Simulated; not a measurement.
# Ti₃C₂Ge: crystal structure

Ti₃C₂Ge in the hexagonal space group P6₃/mmc, a = 3.084 Å and c = 17.765 Å. This is the relaxed structure, by r²SCAN with rVV10 dispersion.

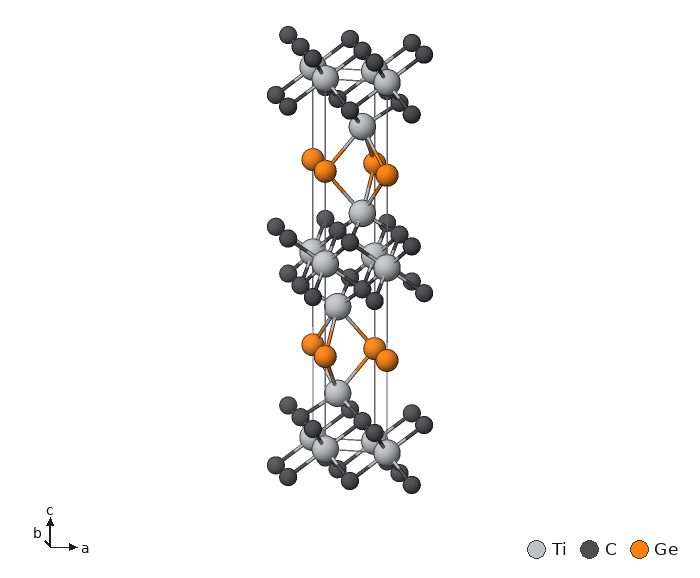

Thin lines mark the conventional cell. Atoms beyond the cell are drawn where they complete the neighbours of those inside.

Of the 6 Ti atoms in the cell, 4 have three C and three Ge neighbours, three at 2.08 Å and three at 2.74 Å. The other 2 have six C neighbours, 2.19 Å away, at the corners of a regular octahedron. Each C is bound to six Ti. Each Ge is bound to six Ti. Taken together, the bonds run through the whole crystal in three dimensions.

With 2 formula units in a cell of 146.3 Å³ the density is 5.45 g/cm³.

Cost of the run (cell relaxation, r2SCAN+rVV10, Ti3GeC2, 12 atoms, k-mesh 12×12×2, cutoff 500 eV): 55 s of wall time on 8 threads of Intel Xeon at 2.70GHz, shared host.
